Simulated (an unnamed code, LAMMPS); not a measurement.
# Glassy CaAl2Si6O16 (125 atoms) under strain

How stiff is glassy CaAl2Si6O16 (125 atoms), and how do its levels respond to strain?

Program: the unnamed code. Level of theory: Kohn-Sham DFT, revPBE, PAW (set soft_2), plane waves. Results are calculated unless marked as measured.

## 1. Set-up

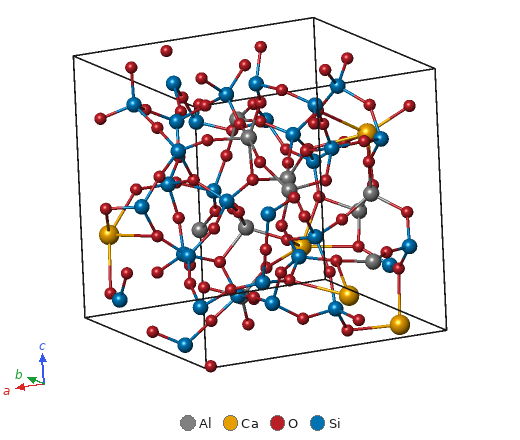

Start, viewed from a free direction; aluminium grey, calcium orange, oxygen red, silicon blue. Bonds to atoms that aren't drawn are left out. Some periodic images of atoms are drawn too.

The cell holds 125 atoms: 10 Al, 5 Ca, 80 O and 30 Si. Its edges and angles: a = 11.674 Å, b = 11.674 Å, c = 11.674 Å, α = 90.0°, β = 90.0°, γ = 90.0°. 125 atoms (10 Al, 5 Ca, 80 O, 30 Si) placed at random at 2.61 g/cm³, melted at 4500 K for 20 ps at fixed volume with the Morse and Coulomb pair potential with partial charges (Pedone, Malavasi, Menziani, Cormack and Segre, J. Phys. Chem. B 110, 11780 (2006)). Quenched from 4500 K to 300 K at 20 K/ps and fixed volume, held 20 ps at zero pressure.

What the set-up can't give: The quench rate of 20 K/ps is many orders above laboratory rates, so the cell is likely richer in defects and strain than a real sample. The network of bonds at the start is that of the classical potential that made the cell, and needn't be the one that DFT or experiment would give. The Brillouin zone is sampled at Γ only.

## 2. Single point at the start

A single point comes first, to see the forces before anything moves.

input.yaml

```yaml
crystal:
  lattice:
    - [11.67372, 0.0, 0.0]
    - [0.0, 11.67372, 0.0]
    - [0.0, 0.0, 11.67372]
  atoms:
    - { symbol: Al, position: [0.1826, 0.21184, 0.50786] }
    - { symbol: Al, position: [0.33773, 0.00444, 0.5048] }
    - { symbol: Al, position: [0.06442, 0.45975, 0.18232] }
    - { symbol: Al, position: [0.66146, 0.33506, 0.83753] }
    - { symbol: Al, position: [0.78599, 0.11186, 0.22347] }
    - { symbol: Al, position: [0.23949, 0.78061, 0.41831] }
    - { symbol: Al, position: [0.41762, 0.74112, 0.65266] }
    - { symbol: Al, position: [0.6232, 0.37942, 0.41025] }
    - { symbol: Al, position: [0.37112, 0.52326, 0.53193] }
    - { symbol: Al, position: [0.96803, 0.06887, 0.51149] }
    - { symbol: Ca, position: [0.98806, 0.79039, 0.35547] }
    - { symbol: Ca, position: [0.15838, 0.06828, 0.03112] }
    - { symbol: Ca, position: [0.21504, 0.1547, 0.75376] }
    - { symbol: Ca, position: [0.07003, 0.66362, 0.01324] }
    - { symbol: Ca, position: [0.52544, 0.11995, 0.37384] }
    - { symbol: O, position: [0.17517, 0.93753, 0.76116] }
    - { symbol: O, position: [0.13613, 0.10258, 0.23613] }
    - { symbol: O, position: [0.30756, 0.72095, 0.30436] }
    - { symbol: O, position: [0.16487, 0.56519, 0.17994] }
    - { symbol: O, position: [0.57827, 0.4312, 0.12763] }
    - { symbol: O, position: [0.23492, 0.08753, 0.57195] }
    - { symbol: O, position: [0.93766, 0.50183, 0.26065] }
    - { symbol: O, position: [0.83298, 0.85761, 0.95915] }
    - { symbol: O, position: [0.90625, 0.97401, 0.40735] }
    - { symbol: O, position: [0.67468, 0.57056, 0.84666] }
    - { symbol: O, position: [0.32079, 0.85142, 0.52376] }
    - { symbol: O, position: [0.02851, 0.97642, 0.60418] }
    - { symbol: O, position: [0.7572, 0.81527, 0.72585] }
    - { symbol: O, position: [0.31507, 0.32027, 0.20687] }
    - { symbol: O, position: [0.48844, 0.31242, 0.35654] }
    - { symbol: O, position: [0.87602, 0.66752, 0.84071] }
    - { symbol: O, position: [0.76804, 0.83332, 0.31] }
    [... 87 atom lines left out ...]
    - { symbol: Si, position: [0.35368, 0.3485, 0.34099] }
    - { symbol: Si, position: [0.5905, 0.85798, 0.00702] }
    - { symbol: Si, position: [0.19728, 0.42213, 0.88008] }
    - { symbol: Si, position: [0.03835, 0.20249, 0.28677] }
    - { symbol: Si, position: [0.55514, 0.63351, 0.85851] }
    - { symbol: Si, position: [0.03942, 0.39939, 0.65912] }
kpoints:
  mp_grid: { grid: [1, 1, 1] }
hamiltonian:
  xc: revpbe
scf:
  occupations: { method: fermi_dirac, width: 0.05 }
output:
  forces: true
```

Command:

```sh
$ dft run input.yaml --threads 4 --pin off --max-ram 8192MiB --backend cpu --events-out ev --progress --plain --runs-dir out
```

Numbers of over 12 decimals in the logs are rounded to 6 here.

Output:

```text
Engine: dft, aarch64-unknown-linux-gnu
Pseudopotentials: kind: paw
Pseudopotential: Al, paw, valence charge 3, recommended cutoff 420 eV (normal), Al.paw
Pseudopotential: Ca, paw, valence charge 10, recommended cutoff 420 eV (normal), Ca.paw
Pseudopotential: O, paw, valence charge 6, recommended cutoff 420 eV (normal), O.paw
Pseudopotential: Si, paw, valence charge 4, recommended cutoff 420 eV (normal), Si.paw
[... 5 lines on functional and potentials left out ...]
Crystal: 125 atoms, lattice volume = 1590.845 Å³
Basis set: ecut = 420 eV, 31103 PW (Γ), exchange–correlation on 160×160×160 points (8 copies of the dense FFT grid, shifted against one another)
Bands: 465, of which v1, the nominal top of the filled ones, is band 340 counted from 1 (339 counted from 0)
Symmetry: 1 space group operations
Space group: P1 (ITA 1), of the structure as read, at distance tolerance 1.2e-4 Å
k-points: 1
[... 13 lines on functional and potentials left out ...]
Initial density: superposition of atomic densities (neutral atoms: chi_scale 0, normalization atom), corrected by the library's trained network
Initial wavefunctions: pseudopotential atomic-orbital guess
Functional: x = revpbe(κ = 1.245, μ = 0.219515), c = pbe(β = 0.066725)
SCF iter   1: F=—  HF=-79267.599939 eV  |F-HF|=—  |Δ(HF+E_count)|=         —  Δρ=3.53e-3  dr2=2.30e-1  ethr=1.77e-3  ⟨swp⟩=7.0  Hψ=2391  notcnv=0  defer=96
preconditioner: auto → Resta (q_TF=auto, 2.368 Å⁻¹)  ε∞=3.2  [insulator: Δε(μ)=3.652 eV  Ē_g=16.142 eV  σ=0.050 eV  W_gap=1.00  n_scr=364 (ndim 8)  ℏωp=24.1 eV  f_vac=0.110  D(μ)=0.00/eV (n_scr^D=0)  ε∞_Penn≈3.2]
SCF iter   2: F=—  HF=-79267.586600 eV  |F-HF|=—  |Δ(HF+E_count)|=   1.33e-2  Δρ=1.83e-3  dr2=4.33e-2  ethr=3.38e-5  ⟨swp⟩=2.0  Hψ=766  notcnv=0  defer=117
SCF iter   3: F=—  HF=-79267.592563 eV  |F-HF|=—  |Δ(HF+E_count)|=   5.96e-3  Δρ=6.82e-4  dr2=1.11e-2  ethr=6.37e-6  ⟨swp⟩=2.0  Hψ=584  notcnv=0  defer=46
automatic band count: iteration 3 solves 394 bands in place of 465: the levels show a gap, and the empty bands left out lie too high to hold charge; the band table lists the bands solved (type scf.n_extra_bands for more)
SCF iter   4: F=—  HF=-79267.594262 eV  |F-HF|=—  |Δ(HF+E_count)|=   1.70e-3  Δρ=1.99e-4  dr2=6.87e-4  ethr=1.63e-6  ⟨swp⟩=2.0  Hψ=593  notcnv=0  defer=46
SCF iter   5: F=—  HF=-79267.594787 eV  |F-HF|=—  |Δ(HF+E_count)|=   5.25e-4  Δρ=1.50e-4  dr2=3.02e-4  ethr=1.01e-7  ⟨swp⟩=2.0  Hψ=626  notcnv=0  defer=46
SCF iter   6: F=—  HF=-79267.594830 eV  |F-HF|=—  |Δ(HF+E_count)|=   4.36e-5  Δρ=3.38e-5  dr2=1.90e-5  ethr=4.44e-8  ⟨swp⟩=2.0  Hψ=593  notcnv=0  defer=46
SCF iter   7: F=—  HF=-79267.594417 eV  |F-HF|=—  |Δ(HF+E_count)|=   4.13e-4  Δρ=1.94e-5  dr2=5.00e-6  ethr=2.79e-9  ⟨swp⟩=2.0  Hψ=734  notcnv=0  defer=49
SCF iter   8: F=—  HF=-79267.594420 eV  |F-HF|=—  |Δ(HF+E_count)|=   3.18e-6  Δρ=7.11e-6  dr2=7.14e-7  ethr=7.35e-10  ⟨swp⟩=3.0  Hψ=594  notcnv=0  defer=49
SCF iter   9: F=-79267.594421 eV  HF=-79267.594421 eV  |F-HF|=5.63e-8  |Δ(HF+E_count)|=   9.03e-7  Δρ=2.55e-6  dr2=9.74e-8  ethr=1.47e-11  ⟨swp⟩=3.0  Hψ=1337  notcnv=0
SCF 1 converged in 9 iterations: F = -79267.594421 eV  dr2 = 9.74e-8
  greatest PAW one-centre occupation: 0.995 electrons in one spin orbital (limit 2), on the Ca atom at site 12 (counted from 0), in its partial waves of l = 0
SCF converged after 9 iterations
Free energy (F): -79267.594421 eV
Harris-Foulkes:  -79267.594421 eV  (|F-HF|=5.63e-8)
Internal energy: -79267.594421 eV  (E = F + TS)
E sigma→0 (E₀):  -79267.594421 eV
Fermi energy:    6.497374 eV
--- Per-component energies (eV) ---
  E_band       = -2879.892800
  E_kinetic    = 17351.293866
  E_local      = -43410.116472  (includes V_loc(G=0)·N_el)
  E_nonlocal   = 4924.320861
  E_hartree    = 15903.124289
  E_xc         = -8759.235215
  E_vxc        = -10205.758616  (∫ρ·V_xc dr)
  E_paw        = -37255.760975  (= ΣΔE_a)
  E_vpaw       = -3346.079024  (= ΣTr[D̂ρ^β])
  E_aug_tail   = 0.203668  (compensation charges beyond the density's cutoff)
  E_ewald      = -28019.286946
  E_core_change = -2.137497  (= ΣΔE_core)
  E_smearing   = -0.000000  (= −TS)
  E_closure    = -0.000000  (closes the sum)
  Σ components = -79267.594421   (vs F -79267.594421, Δ=0.00e0)
--- Forces (eV/Å), atoms counted from 1 ---
  atom   1  Al     0.14485471     1.20456227    -0.66360241
  atom   2  Al    -0.44528171    -1.75118579     2.73899180
  atom   3  Al    -1.66499155    -1.92510639     1.27256376
  atom   4  Al     4.33945982    -2.80494864    -0.62548281
  atom   5  Al    -1.26365779     1.90766051    -0.68396491
  atom   6  Al     0.83431832     0.89736358     0.67309223
  atom   7  Al     0.14463779     0.81577839    -0.40777198
  atom   8  Al    -1.42026560     0.93105020    -0.29343893
  atom   9  Al    -0.76923701    -0.98508698    -0.28639029
  atom  10  Al    -1.04743074     0.40977452    -0.91423110
  atom  11  Ca    -0.64744761     0.06096526     0.27399172
  atom  12  Ca     0.54267895     0.49232737    -0.22335507
  atom  13  Ca    -0.31028393     0.85539903     0.23182498
  atom  14  Ca     0.39058865    -0.23732447    -0.56464156
[...]
atom 124  Si    -0.49993814     2.27666905     0.35820484
  atom 125  Si     2.45843555    -1.46263439     2.08343194
  max |Σ_I F_I| component: 1.81e-4 eV/Å
```

Elapsed: 19 s, on 4 threads of Arm Neoverse V1, shared host; peak memory 2.2 GiB; 73 s of CPU time.

The r.m.s. force at the start is 1.3 eV/Å.

## 3. Cell and atoms relaxed

Cell and atoms are freed together, to release stress as well as forces.

input.yaml

```yaml
crystal:
  lattice:
    - [11.67372, 0.0, 0.0]
    - [0.0, 11.67372, 0.0]
    - [0.0, 0.0, 11.67372]
  atoms:
    [... the 125 atom lines of step 2 ...]
kpoints:
  mp_grid: { grid: [1, 1, 1] }
hamiltonian:
  xc: revpbe
scf:
  occupations: { method: fermi_dirac, width: 0.05 }
output:
  forces: true
relax:
  f_tol: 0.05
  max_steps: 150
  cell: {}
```

Output:

```text
[...]
Crystal: 125 atoms, lattice volume = 1590.845 Å³
Basis set: ecut = 420 eV, 31103 PW (Γ), exchange–correlation on 160×160×160 points (8 copies of the dense FFT grid, shifted against one another)
Bands: 465, of which v1, the nominal top of the filled ones, is band 340 counted from 1 (339 counted from 0)
Symmetry: 1 space group operations
[...]
k-points: 1
[...]
SCF iter   1: F=—  HF=-79267.599940 eV  |F-HF|=—  |Δ(HF+E_count)|=         —  Δρ=3.53e-3  dr2=2.30e-1  ethr=1.77e-3  ⟨swp⟩=7.0  Hψ=2391  notcnv=0  defer=96
[...]
SCF iter   9: F=-79267.594421 eV  HF=-79267.594421 eV  |F-HF|=5.68e-8  |Δ(HF+E_count)|=   9.15e-7  Δρ=2.56e-6  dr2=9.80e-8  ethr=1.47e-11  ⟨swp⟩=3.0  Hψ=1406  notcnv=0
SCF 1 converged in 9 iterations: F = -79267.594421 eV  dr2 = 9.80e-8
[...]
relax step   1: F+E_penalty+E_count = -79267.59442087 eV  Δ(F+E_penalty+E_count) = +0.000e0 eV  max|allowed force component| = 5.214e0 eV/Å  Δτ_max = 0.0000 Å  P = +9.102 GPa  Ω = 1590.845 Å³  (9 SCF iters, dr2 threshold 1.00e-7 eV, accepted)
[... from here on, the SCF cycles and remarks between the steps are left out ...]
relax step   2: F+E_penalty+E_count = -79273.69154284 eV  Δ(F+E_penalty+E_count) = -6.097e0 eV  max|allowed force component| = 2.607e0 eV/Å  Δτ_max = 0.1730 Å  P = +4.158 GPa  Ω = 1630.664 Å³  energy of the carried Pulay correction = -1.279e-1 eV  (8 SCF iters, dr2 threshold 1.25e-5 eV, accepted)
relax step   3: F+E_penalty+E_count = -79277.02323989 eV  Δ(F+E_penalty+E_count) = -3.332e0 eV  max|allowed force component| = 9.650e-1 eV/Å  Δτ_max = 0.1946 Å  P = -0.434 GPa  Ω = 1661.017 Å³  energy of the carried Pulay correction = -2.232e-1 eV  (8 SCF iters, dr2 threshold 1.25e-5 eV, accepted)
relax step   4: F+E_penalty+E_count = -79277.67796927 eV  Δ(F+E_penalty+E_count) = -6.547e-1 eV  max|allowed force component| = 7.802e-1 eV/Å  Δτ_max = 0.2000 Å  P = -0.325 GPa  Ω = 1656.616 Å³  energy of the carried Pulay correction = -2.095e-1 eV  (7 SCF iters, dr2 threshold 1.25e-5 eV, accepted)
relax step   5: F+E_penalty+E_count = -79278.08287400 eV  Δ(F+E_penalty+E_count) = -4.049e-1 eV  max|allowed force component| = 5.447e-1 eV/Å  Δτ_max = 0.1484 Å  P = -0.244 GPa  Ω = 1653.619 Å³  energy of the carried Pulay correction = -2.001e-1 eV  (7 SCF iters, dr2 threshold 1.25e-5 eV, accepted)
relax step   6: F+E_penalty+E_count = -79278.21542006 eV  Δ(F+E_penalty+E_count) = -1.325e-1 eV  max|allowed force component| = 8.989e-1 eV/Å  Δτ_max = 0.2000 Å  P = -0.065 GPa  Ω = 1655.265 Å³  energy of the carried Pulay correction = -2.053e-1 eV  (7 SCF iters, dr2 threshold 1.25e-5 eV, accepted)
relax step   7: F+E_penalty+E_count = -79278.26843259 eV  Δ(F+E_penalty+E_count) = -5.301e-2 eV  max|allowed force component| = 6.419e-1 eV/Å  Δτ_max = 0.2000 Å  P = +0.067 GPa  Ω = 1650.474 Å³  energy of the carried Pulay correction = -1.903e-1 eV  (7 SCF iters, dr2 threshold 1.25e-5 eV, accepted)
relax step   8: F+E_penalty+E_count = -79278.33566016 eV  Δ(F+E_penalty+E_count) = -6.723e-2 eV  max|allowed force component| = 4.064e-1 eV/Å  Δτ_max = 0.2000 Å  P = +0.135 GPa  Ω = 1652.149 Å³  energy of the carried Pulay correction = -1.955e-1 eV  (7 SCF iters, dr2 threshold 1.25e-5 eV, accepted)
relax step   9: F+E_penalty+E_count = -79278.35054358 eV  Δ(F+E_penalty+E_count) = -1.488e-2 eV  max|allowed force component| = 3.263e-1 eV/Å  Δτ_max = 0.2000 Å  P = -0.141 GPa  Ω = 1658.558 Å³  energy of the carried Pulay correction = -2.156e-1 eV  (7 SCF iters, dr2 threshold 1.03e-5 eV, accepted)
relax step  10: F+E_penalty+E_count = -79278.44455849 eV  Δ(F+E_penalty+E_count) = -9.401e-2 eV  max|allowed force component| = 3.406e-1 eV/Å  Δτ_max = 0.2000 Å  P = +0.014 GPa  Ω = 1654.860 Å³  energy of the carried Pulay correction = -2.040e-1 eV  (7 SCF iters, dr2 threshold 6.66e-6 eV, accepted)
relax step  11: F+E_penalty+E_count = -79278.57791722 eV  Δ(F+E_penalty+E_count) = -1.334e-1 eV  max|allowed force component| = 2.647e-1 eV/Å  Δτ_max = 0.2000 Å  P = -0.122 GPa  Ω = 1655.602 Å³  energy of the carried Pulay correction = -2.063e-1 eV  (7 SCF iters, dr2 threshold 7.25e-6 eV, accepted)
relax step  12: F+E_penalty+E_count = -79278.65952791 eV  Δ(F+E_penalty+E_count) = -8.161e-2 eV  max|allowed force component| = 4.393e-1 eV/Å  Δτ_max = 0.1950 Å  P = -0.030 GPa  Ω = 1653.029 Å³  energy of the carried Pulay correction = -1.983e-1 eV  (7 SCF iters, dr2 threshold 4.38e-6 eV, accepted)
relax step  13: F+E_penalty+E_count = -79278.43172385 eV  Δ(F+E_penalty+E_count) = +2.278e-1 eV  max|allowed force component| = 1.689e0 eV/Å  Δτ_max = 0.2000 Å  P = +0.089 GPa  Ω = 1655.033 Å³  energy of the carried Pulay correction = -2.046e-1 eV  (7 SCF iters, dr2 threshold 1.21e-5 eV, rejected (line search))
relax step  14: F+E_penalty+E_count = -79278.70295994 eV  Δ(F+E_penalty+E_count) = -4.343e-2 eV  max|allowed force component| = 2.467e-1 eV/Å  Δτ_max = 0.0681 Å  P = +0.031 GPa  Ω = 1654.287 Å³  energy of the carried Pulay correction = -2.022e-1 eV  (12 SCF iters, accepted)
relax step  15: F+E_penalty+E_count = -79278.71721467 eV  Δ(F+E_penalty+E_count) = -1.425e-2 eV  max|allowed force component| = 1.594e-1 eV/Å  Δτ_max = 0.0972 Å  P = -0.007 GPa  Ω = 1653.836 Å³  energy of the carried Pulay correction = -2.008e-1 eV  (7 SCF iters, dr2 threshold 3.80e-6 eV, accepted)
relax step  16: F+E_penalty+E_count = -79278.72309832 eV  Δ(F+E_penalty+E_count) = -5.884e-3 eV  max|allowed force component| = 7.899e-2 eV/Å  Δτ_max = 0.0165 Å  P = -0.009 GPa  Ω = 1653.565 Å³  energy of the carried Pulay correction = -2.000e-1 eV  (6 SCF iters, dr2 threshold 1.59e-6 eV, accepted)
relax step  17: F+E_penalty+E_count = -79278.72660359 eV  Δ(F+E_penalty+E_count) = -3.505e-3 eV  max|allowed force component| = 2.261e-2 eV/Å  Δτ_max = 0.0339 Å  P = +0.003 GPa  Ω = 1653.428 Å³  energy of the carried Pulay correction = -1.995e-1 eV  (7 SCF iters, dr2 threshold 3.90e-7 eV, accepted)
relax step  18: F+E_penalty+E_count = -79279.05296094 eV  Δ(F+E_penalty+E_count) = -3.264e-1 eV  max|allowed force component| = 2.187e-2 eV/Å  Δτ_max = 0.0000 Å  P = +0.348 GPa  Ω = 1653.428 Å³  stress off target by 6.19e-1 GPa  SCF on the basis re-selected at this cell (its energy is not comparable with the rows above)  (8 SCF iters)
relax step  19: F+E_penalty+E_count = -79279.04989994 eV  Δ(F+E_penalty+E_count) = +3.061e-3 eV  max|allowed force component| = 3.706e-2 eV/Å  Δτ_max = 0.0276 Å  P = +0.072 GPa  Ω = 1658.898 Å³  energy of the carried Pulay correction = -1.772e-2 eV  (7 SCF iters, dr2 threshold 9.57e-7 eV, accepted)
relax step  20: F+E_penalty+E_count = -79279.04884867 eV  Δ(F+E_penalty+E_count) = +1.051e-3 eV  max|allowed force component| = 1.471e-2 eV/Å  Δτ_max = 0.0108 Å  P = +0.012 GPa  Ω = 1659.931 Å³  energy of the carried Pulay correction = -2.106e-2 eV  (8 SCF iters, dr2 threshold 2.44e-8 eV, accepted)
relax step  21: F+E_penalty+E_count = -79279.06846237 eV  Δ(F+E_penalty+E_count) = -1.961e-2 eV  max|allowed force component| = 1.473e-2 eV/Å  Δτ_max = 0.0000 Å  P = +0.020 GPa  Ω = 1659.931 Å³  stress off target by 5.09e-2 GPa  SCF on the basis re-selected at this cell (its energy is not comparable with the rows above)  (6 SCF iters)
relax step  22: F+E_penalty+E_count = -79279.06725020 eV  Δ(F+E_penalty+E_count) = +1.212e-3 eV  max|allowed force component| = 9.886e-3 eV/Å  Δτ_max = 0.0097 Å  P = +0.001 GPa  Ω = 1660.439 Å³  energy of the carried Pulay correction = -1.620e-3 eV  (8 SCF iters, dr2 threshold 6.48e-9 eV, accepted)
relax step  23: F+E_penalty+E_count = -79279.06919094 eV  Δ(F+E_penalty+E_count) = -1.941e-3 eV  max|allowed force component| = 9.838e-3 eV/Å  Δτ_max = 0.0000 Å  P = +0.001 GPa  Ω = 1660.439 Å³  stress off target by 4.30e-3 GPa  SCF on the basis re-selected at this cell (its energy is not comparable with the rows above)  (5 SCF iters)
[...]
SCF converged after 5 iterations
Free energy (F): -79279.069191 eV
[...]
Internal energy: -79279.069191 eV  (E = F + TS)
E sigma→0 (E₀):  -79279.069191 eV
Fermi energy:    5.832639 eV
[...]
--- Forces (eV/Å), atoms counted from 1 ---
  atom   1  Al     0.00324556     0.00442341    -0.00164561
  atom   2  Al    -0.00119460    -0.00104688    -0.00022617
  atom   3  Al     0.00098901     0.00634789    -0.00817607
  atom   4  Al     0.00253913     0.00119695    -0.00400802
  atom   5  Al    -0.00139017    -0.00323088     0.00032605
  atom   6  Al    -0.00132239    -0.00070758    -0.00406057
  atom   7  Al    -0.00231856    -0.00269334    -0.00677476
  atom   8  Al    -0.00242993     0.00248042    -0.00213900
  atom   9  Al     0.00163430    -0.00342848    -0.00150050
  atom  10  Al    -0.00176114     0.00166336    -0.00509056
  atom  11  Ca     0.00467701    -0.00319894    -0.00213806
  atom  12  Ca     0.00425948     0.00154314    -0.00173294
  atom  13  Ca     0.00008050     0.00085511     0.00090012
  atom  14  Ca     0.00309598    -0.00679741     0.00404399
[...]
atom 124  Si    -0.00534012    -0.00015236    -0.00745355
  atom 125  Si     0.00310776     0.00675526     0.00149444
  max |Σ_I F_I| component: 7.90e-5 eV/Å
--- Stress (GPa, compression-positive) ---
        0.001256      -0.001821      -0.000893
       -0.001818       0.003082       0.000291
       -0.000901       0.000302      -0.001148
  P = ⅓ Tr σ = 0.0011 GPa (0.011 kbar)
--- Relaxed structure (20 steps of the walk, 19 accepted, 3 SCFs on fresh bases) ---
  F+E_penalty+E_count = -79279.06919094 eV   max|allowed force component| = 9.838e-3 eV/Å   (the final SCF, on the basis selected at the relaxed cell)
  cell:  # Å, volume = 1660.4386 Å³
    - [11.841465, 0.013245, -0.325006]
    - [0.013245, 11.916272, 0.117431]
    - [-0.325006, 0.117431, 11.777404]
  atoms:
    - { symbol: Al, position: [0.191020, 0.216180, 0.484774] }
    - { symbol: Al, position: [0.324209, -0.00554567, 0.511806] }
    - { symbol: Al, position: [0.057899, 0.450315, 0.196455] }
    - { symbol: Al, position: [0.626482, 0.279254, 0.795172] }
[...]
- { symbol: Si, position: [0.054894, 0.395107, 0.646954] }
```

Run time: 8 min. Hardware: 4 threads; peak memory 2.3 GiB.

The relaxation converged after 20 steps, with a largest force component of 0.0098 eV/Å.

(Continued in part 2 of 4.)

[Logs are printed without paths, hosts, clocks, repeated set-up lines and the standing remarks that a program may print on its own settings, such as how far it seeks lower states.]

[Hosts, paths, dates, database ids (printed as entryN), source tags and the programs' standing remarks are cut or masked in the printed files.]
